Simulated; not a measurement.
# Tetramethylammonium hexafluorophosphate (C₄H₁₂F₆NP): a spread of methods and bases

How do the results and run time of tetramethylammonium hexafluorophosphate (C₄H₁₂F₆NP) respond when the settings are drawn wide?

Computed with an electronic-structure code, Gaussian basis. Level: the settings change from run to run.

### Step 1. The geometry

An earlier r2SCAN-D4/def2-SVP relaxation fixed the geometry.

24 atoms, charge 0, spin multiplicity 1.

Atoms are counted from 1 here; the program's logs count them from 0.

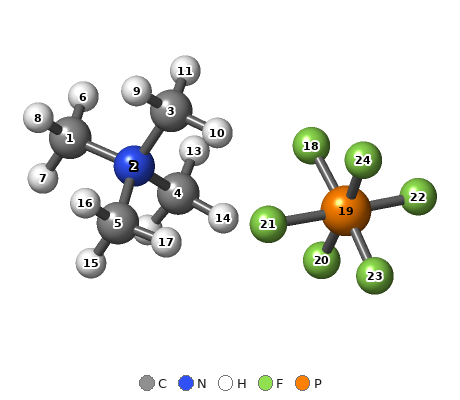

The structure; carbon grey, nitrogen blue, hydrogen white, fluorine green, phosphorus orange; atoms are numbered from 1 in the order of the file.

### Step 2. r2SCAN50/def2-mTZVP

This run has atoms shaken by 0.15 Å.

in.yaml

```yaml
crystal:
  periodic: [false, false, false]
  atoms:
    - {symbol: C, position_ang: [-1.897135, 1.051629, -1.671537]}
    - {symbol: N, position_ang: [-0.530315, 0.677332, -0.732765]}
    - {symbol: C, position_ang: [0.237518, -0.354898, -1.471527]}
    - {symbol: C, position_ang: [-1.701793, 0.227545, 0.430794]}
    - {symbol: C, position_ang: [-0.053222, 1.749998, -0.220497]}
    - {symbol: H, position_ang: [-2.446476, 0.263897, -1.859729]}
    - {symbol: H, position_ang: [-2.404382, 1.502510, -1.353172]}
    - {symbol: H, position_ang: [-1.421472, 1.414886, -2.425382]}
    - {symbol: H, position_ang: [0.844308, 0.161925, -2.369025]}
    - {symbol: H, position_ang: [0.976793, -0.521511, -0.711594]}
    - {symbol: H, position_ang: [-0.237199, -0.801398, -1.625586]}
    - {symbol: H, position_ang: [-1.941442, 0.670824, 0.678010]}
    - {symbol: H, position_ang: [-1.748459, -1.025272, 0.291543]}
    - {symbol: H, position_ang: [-0.511306, -0.635970, 1.324311]}
    - {symbol: H, position_ang: [-0.709101, 2.598800, 0.007625]}
    - {symbol: H, position_ang: [0.498292, 2.327839, -1.492016]}
    - {symbol: H, position_ang: [0.561684, 1.701846, 0.256847]}
    - {symbol: F, position_ang: [0.793171, -1.971160, 0.803023]}
    - {symbol: P, position_ang: [1.846200, -1.536929, 1.879682]}
    - {symbol: F, position_ang: [0.600894, -1.099392, 2.598579]}
    - {symbol: F, position_ang: [1.728402, -0.123252, 1.377490]}
    - {symbol: F, position_ang: [1.473731, -3.100399, 2.714072]}
    - {symbol: F, position_ang: [2.731776, -0.877767, 2.914925]}
    - {symbol: F, position_ang: [2.884497, -1.828499, 1.132138]}
basis:
  gaussian: {orbitals: def2-mTZVP}
hamiltonian: {xc: {name: r2SCAN50}}
scf: {omitted_lower_state_checks: [starts]}
```

Launch:

```bash
dft run in.yaml --threads 4 --pin off --events-out ev --progress --plain --max-ram 6963MiB
```

Standard output:

```text
Functional definition: r2SCAN50
  name "r2SCAN50"
  cite "Bursch, Neugebauer, Ehlert & Grimme, J. Chem. Phys. 156, 134105 (2022) doi:10.1063/5.0086040"
  cite "Furness, Kaplan, Ning, Perdew & Sun, J. Phys. Chem. Lett. 11, 8208 (2020) doi:10.1021/acs.jpclett.0c02405"
  cite "Furness, Kaplan, Ning, Perdew & Sun, J. Phys. Chem. Lett. 11, 9248 (2020) doi:10.1021/acs.jpclett.0c03077"
  parent r2scan
  parameter a = 0.5
  parameter k0 = 0.174
  parameter k1 = 0.065
  parameter a1 = 4.9479
  exchange = (1 - a)*r2scan_x(k0 = k0, k1 = k1, a1 = a1) + a*exact_x
  correlation = r2scan_c
these checks for a lower state are left out or cut short: starts
2725 factors; their error is unknown
mean field evaluation 1: about -31357.6478 eV, gradient 9.7e1 eV
mean field evaluation 2: about -31358.7314 eV, gradient 9.0e1 eV
mean field evaluation 4: about -31374.9931 eV, gradient 5.8e0 eV
mean field evaluation 8: about -31375.0619 eV, gradient 1.8e-1 eV
mean field evaluation 16: about -31375.2588 eV, gradient 6.7e-4 eV
mean field -31375.25882732 eV, -1153.0194949898 hartree, gradient 3.0e-5 eV, S^2 0.000000; 0 other end points of the search recorded, 0 dependent functions left out
reference -31375.25883545 eV, -1153.0194952886 hartree; 56, 56 occupied and 211, 211 virtual orbitals, 2725 factors
Total energy: -31375.25883545 eV, -1153.0194952886 hartree
Checks for a lower state left out: starts
```

Wall time 12 s (4 threads of Arm Neoverse V2, shared host); peak memory 1.2 GiB.

### Step 3. B2PLYP/STO-3G

This run has a grid of angular degree 47.

in.yaml

```yaml
crystal:
  periodic: [false, false, false]
  atoms:
    - {symbol: C, position_ang: [-1.804638, 0.994214, -1.753237]}
    - {symbol: N, position_ang: [-0.727327, 0.626594, -0.791127]}
    - {symbol: C, position_ang: [0.246389, -0.299023, -1.465259]}
    - {symbol: C, position_ang: [-1.336893, -0.038548, 0.411064]}
    - {symbol: C, position_ang: [-0.000076, 1.858270, -0.342286]}
    - {symbol: H, position_ang: [-2.331491, 0.081108, -2.058883]}
    - {symbol: H, position_ang: [-2.504701, 1.682774, -1.262701]}
    - {symbol: H, position_ang: [-1.354380, 1.477621, -2.629974]}
    - {symbol: H, position_ang: [0.632624, 0.211218, -2.357445]}
    - {symbol: H, position_ang: [1.044422, -0.536100, -0.753089]}
    - {symbol: H, position_ang: [-0.284239, -1.218185, -1.742030]}
    - {symbol: H, position_ang: [-2.106561, 0.634365, 0.811588]}
    - {symbol: H, position_ang: [-1.779578, -0.991196, 0.095621]}
    - {symbol: H, position_ang: [-0.554578, -0.232216, 1.154163]}
    - {symbol: H, position_ang: [-0.718903, 2.527624, 0.147719]}
    - {symbol: H, position_ang: [0.435221, 2.348445, -1.222876]}
    - {symbol: H, position_ang: [0.782778, 1.542312, 0.359291]}
    - {symbol: F, position_ang: [0.743132, -2.124304, 0.790409]}
    - {symbol: P, position_ang: [1.792094, -1.554336, 1.943605]}
    - {symbol: F, position_ang: [0.485673, -1.041025, 2.801841]}
    - {symbol: F, position_ang: [1.750576, -0.070510, 1.136596]}
    - {symbol: F, position_ang: [1.771542, -2.979846, 2.690634]}
    - {symbol: F, position_ang: [2.785816, -0.911144, 3.037751]}
    - {symbol: F, position_ang: [3.033088, -1.988113, 0.998624]}
basis:
  gaussian: {orbitals: STO-3G, final_grid: {core_spheres: 20, valence_spheres: 16, degree: 47}}
hamiltonian: {xc: {name: B2PLYP}}
scf: {omitted_lower_state_checks: [starts]}
output: {forces: true}
```

The command is unchanged.

Standard output:

```text
Functional definition: B2PLYP
  name "B2PLYP"
  cite "Grimme, J. Chem. Phys. 124, 034108 (2006) doi:10.1063/1.2148954"
  cite "Becke, Phys. Rev. A 38, 3098 (1988) doi:10.1103/PhysRevA.38.3098"
  cite "Lee, Yang & Parr, Phys. Rev. B 37, 785 (1988) doi:10.1103/PhysRevB.37.785"
  parameter a = 0.53
  parameter c = 0.27
  exchange = (1 - a)*b88_x + a*exact_x
  correlation = (1 - c)*lyp_c + c*(mp2_os + mp2_ss)
these checks for a lower state are left out or cut short: starts
1084 factors; integrals over basis functions are off by at most 3.1e-5 eV
mean field evaluation 1: about -30960.1508 eV, gradient 5.0e1 eV
mean field evaluation 2: about -30960.4029 eV, gradient 5.0e1 eV
mean field evaluation 4: about -30968.7432 eV, gradient 3.5e0 eV
mean field evaluation 8: about -30968.7721 eV, gradient 1.7e-2 eV
mean field -30968.77208677 eV, -1138.0813828011 hartree, gradient 3.1e-6 eV, S^2 0.000000; 0 other end points of the search recorded, 0 dependent functions left out
16 core orbitals not correlated: weight in the atoms' cores, before any rotation towards them, 1.000 or more for the frozen orbitals, at most 0.000 for the correlated occupied ones
reference -30968.77224754 eV, -1138.0813887095 hartree; 40, 40 occupied and 20, 20 virtual orbitals, 1084 factors
second order -13.59148182 eV of doubles, -0.00000000 eV of singles
the calculation of the forces begins
mean field evaluation 16: about -30968.4570 eV, gradient 3.6e-1 eV
Total energy: -30972.44194764 eV, -1138.2162477005 hartree
Atom 0 at    -1.804638     0.994214    -1.753237 Å, force    -1.301081     0.434705    -1.154315 eV/Å
Atom 1 at    -0.727327     0.626594    -0.791127 Å, force     0.125777    -0.071056     0.100364 eV/Å
Atom 2 at     0.246389    -0.299023    -1.465259 Å, force     0.716525    -0.875181    -1.041442 eV/Å
Atom 3 at    -1.336893    -0.038548     0.411064 Å, force    -0.951228    -0.600832     0.999401 eV/Å
Atom 4 at    -0.000076     1.858270    -0.342286 Å, force     0.574904     1.484389     0.298573 eV/Å
Atom 5 at    -2.331491     0.081108    -2.058883 Å, force    -0.099367    -0.154561    -0.063213 eV/Å
Atom 6 at    -2.504701     1.682774    -1.262701 Å, force    -0.118981     0.122181     0.078974 eV/Å
Atom 7 at    -1.354380     1.477621    -2.629974 Å, force     0.073676     0.086199    -0.144739 eV/Å
Atom 8 at     0.632624     0.211218    -2.357445 Å, force     0.086161     0.046236    -0.124250 eV/Å
Atom 9 at     1.044422    -0.536100    -0.753089 Å, force     0.536725    -0.131999     1.152468 eV/Å
Atom 10 at    -0.284239    -1.218185    -1.742030 Å, force    -0.107238    -0.142204    -0.081667 eV/Å
Atom 11 at    -2.106561     0.634365     0.811588 Å, force    -0.111270     0.069925     0.081983 eV/Å
Atom 12 at    -1.779578    -0.991196     0.095621 Å, force    -0.116539    -0.140212    -0.076922 eV/Å
Atom 13 at    -0.554578    -0.232216     1.154163 Å, force     0.918628    -0.434177     0.779881 eV/Å
Atom 14 at    -0.718903     2.527624     0.147719 Å, force    -0.103647     0.105225     0.082929 eV/Å
Atom 15 at     0.435221     2.348445    -1.222876 Å, force     0.078116     0.069017    -0.122316 eV/Å
Atom 16 at     0.782778     1.542312     0.359291 Å, force     0.590794    -0.645482     0.497584 eV/Å
Atom 17 at     0.743132    -2.124304     0.790409 Å, force    -0.911471    -0.235385    -1.116456 eV/Å
Atom 18 at     1.792094    -1.554336     1.943605 Å, force    -0.846962     0.821606    -0.948129 eV/Å
Atom 19 at     0.485673    -1.041025     2.801841 Å, force    -1.717206     0.806714     0.507873 eV/Å
Atom 20 at     1.750576    -0.070510     1.136596 Å, force    -0.609275     1.238267    -1.241451 eV/Å
Atom 21 at     1.771542    -2.979846     2.690634 Å, force     0.012744    -2.152824     1.169587 eV/Å
Atom 22 at     2.785816    -0.911144     3.037751 Å, force     1.496765     0.929248     1.649201 eV/Å
Atom 23 at     3.033088    -1.988113     0.998624 Å, force     1.783452    -0.629799    -1.283917 eV/Å
Dipole moment:    -2.068544     1.778143    -2.237796 e Å
Checks for a lower state left out: starts
```

Run time: 10 s. Hardware: 4 threads of Arm Neoverse V2, shared host.

Largest force 2.450 eV/Å, dipole 16.95 D.

### Step 4. B97/6-31G

Options: the search for lower states set to off.

in.yaml, as its differences from that of step 3:

```diff
@@ -28,5 +28,4 @@
 basis:
-  gaussian: {orbitals: STO-3G, final_grid: {core_spheres: 20, valence_spheres: 16, degree: 47}}
-hamiltonian: {xc: {name: B2PLYP}}
-scf: {omitted_lower_state_checks: [starts]}
-output: {forces: true}
+  gaussian: {orbitals: 6-31G}
+hamiltonian: {xc: {name: B97}}
+scf: {lower_state_search: off}
```

Same command.

Standard output:

```text
Functional definition: B97
  name "B97"
  cite "Becke, J. Chem. Phys. 107, 8554 (1997) doi:10.1063/1.475007"
  parameter cx = 0.1943
  parameter cx0 = 0.8094
  parameter cx1 = 0.5073
  parameter cx2 = 0.7481
  parameter css0 = 0.1737
  parameter css1 = 2.3487
  parameter css2 = -2.4868
  parameter cos0 = 0.9454
  parameter cos1 = 0.7471
  parameter cos2 = -4.5961
  exchange = spin_sum(e_x_unif_s*poly(b97_u_x, cx0, cx1, cx2)) + cx*exact_x
  correlation = spin_sum(e_c_pw_same_spin*poly(b97_u_same, css0, css1, css2))
      + integral(e_c_pw_opposite_spin*poly(b97_u_opposite, cos0, cos1, cos2))
these checks for a lower state are left out or cut short: stability, starts, cluster_reference, orbital_swaps, neighbouring_geometries, increment
1617 factors; integrals over basis functions are off by at most 2.0e-4 eV
mean field evaluation 1: about -31397.2434 eV, gradient 8.0e1 eV
mean field evaluation 2: about -31393.0035 eV, gradient 9.8e1 eV
mean field evaluation 4: about -31409.2463 eV, gradient 2.1e0 eV
mean field evaluation 8: about -31409.7246 eV, gradient 1.7e-1 eV
mean field evaluation 16: about -31409.7247 eV, gradient 7.8e-5 eV
mean field -31409.72471589 eV, -1154.2860930329 hartree, gradient 2.5e-6 eV, S^2 0.000000; 0 other end points of the search recorded, 0 dependent functions left out
reference -31409.72473978 eV, -1154.2860939109 hartree; 56, 56 occupied and 80, 80 virtual orbitals, 1617 factors
Total energy: -31409.72473978 eV, -1154.2860939109 hartree
Checks for a lower state left out: stability, starts, cluster_reference, orbital_swaps, neighbouring_geometries, increment
```

Run time: 3.8 s. Hardware: 4 threads of Arm Neoverse V2, shared host.

### Step 5. The runs in one table

```
              level  charge  multiplicity  geometry  functions  energy (eV)   time
r2SCAN50/def2-mTZVP       0             1    shaken        267   -31375.259   12 s
      B2PLYP/STO-3G       0             1   relaxed         76   -30972.442   10 s
          B97/6-31G       0             1   relaxed        136   -31409.725  3.8 s
```

### Step 6. Results

| quantity | value |
| --- | --- |
| runs | 3 |
| quickest | B97/6-31G, 3.8 s |
| slowest | r2SCAN50/def2-mTZVP, 12 s |
| spread of total energies, same state and geometry | 437.3 eV |

**Reading.** r2SCAN50/def2-mTZVP took 3 times as long as B97/6-31G. The jobs differ in tasks and options as well as level. Total energies at one charge and spin differ by 437 eV between levels, so only differences within one level mean anything. At the r2SCAN-D4/def2-SVP geometry and in the same state, the sound runs without point charges leave forces up to 2.45 eV/Å (B2PLYP/STO-3G).
